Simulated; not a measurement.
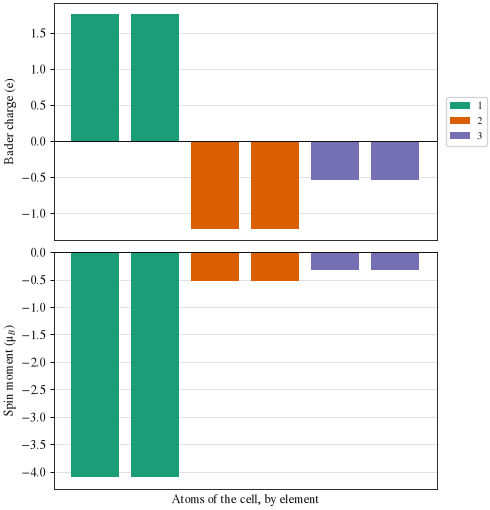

Bader charges of the atoms (positive: electrons lost), with their spin moments below.

Calculation on FeClO, space group Pmmn, 6 atoms in the cell; a = 3.79 Å, b = 3.34 Å, c = 7.74 Å, α = 90.00°, β = 90.00°, γ = 90.00°.

Method: DFT with r2SCAN, PAW plane waves, spin-polarised, 6×6×3 k mesh.

**Which number is which element?**

1 is Fe; 2 is O; 3 is Cl. The Bader charges are Fe +1.76 e, Cl −0.54 e and O −1.22 e.

The cell is at 7 GPa in this functional.

Run time: the run behind this (6 atoms in its input) needed 1.9 min of wall time on one thread (processor not recorded). The program was a development build.
